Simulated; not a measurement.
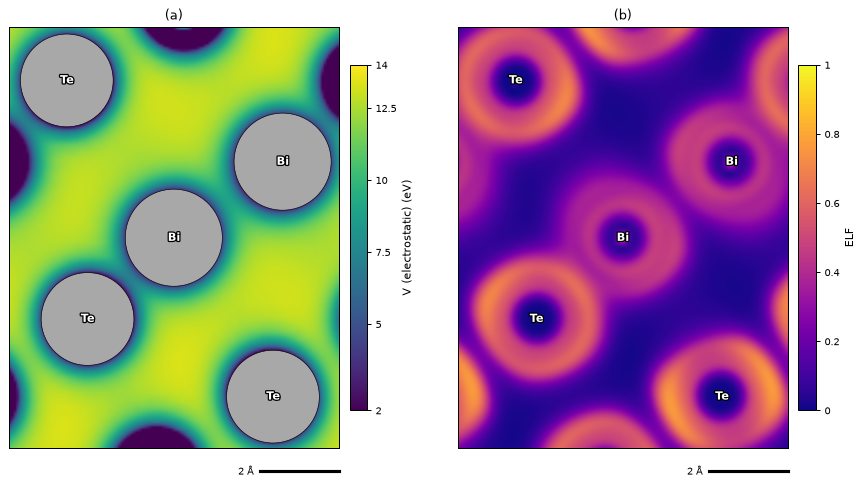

The picture shows: Bi2Te3. (a) electrostatic potential energy of an electron; (b) ELF on the (010) plane of the conventional cell. Grey discs cover the atomic cores in the potential map.

Space group C2/m.

All numbers below come from an electronic-structure code, DFT PBE, plane waves, PAW.

Core electrons are frozen (PAW), and the valence fields are smoothed inside the atomic spheres.

The calculation's input:

```
crystal:
  lattice:
    - [2.2085, 1.27507807, 9.94666667]
    - [-2.2085, 1.27507807, 9.94666667]
    - [0.0, -2.55015614, 9.94666667]
  atoms:
    - { symbol: Bi, position: [0.188, 0.188, 0.188] }
    - { symbol: Bi, position: [0.598, 0.598, 0.598] }
    - { symbol: Te, position: [0.389, 0.389, 0.389] }
    - { symbol: Te, position: [0.8, 0.8, 0.8] }
    - { symbol: Te, position: [0.0, 0.0, 0.0] }
basis:
  ecutwfc: 450.0
kpoints:
  mp_grid:
    kspacing: 0.4
hamiltonian:
  xc: pbe
  pseudopotentials:
    kind: paw
scf:
  occupations:
    method: fixed
relax:
  max_steps: 30
  cell:
    fix: [a, angles]
output:
  write_density: true
  write_potential: true
  volumetric_format: npy
  elf: true
```

Run with:

```sh
python bi2te3_vcrelax.py
```

Below, planes, directions and counts refer to the conventional cell (a = 7.68 Å, b = 4.46 Å, c = 10.27 Å, α = 90.00°, β = 102.79°, γ = 90.00°).

The fields are those of the relaxed geometry.

Q: What do the fields say about this system?

A: The plane passes through Bi and Te nuclei.
Bi–Te (3.01 Å): the ELF peaks at about 0.65 in the valence shell of Te, 1.3 Å from its nucleus, and drops to about 0.35 between the two atoms.
Outside the cores the potential energy rises away from the atoms and is highest about 2.5 Å from the nearest atoms; its zero is arbitrary.

The run behind this (5 atoms in its input) took 9.9 min of wall time on one thread of Arm Neoverse V1. The host was shared with other jobs. The program was a development build.
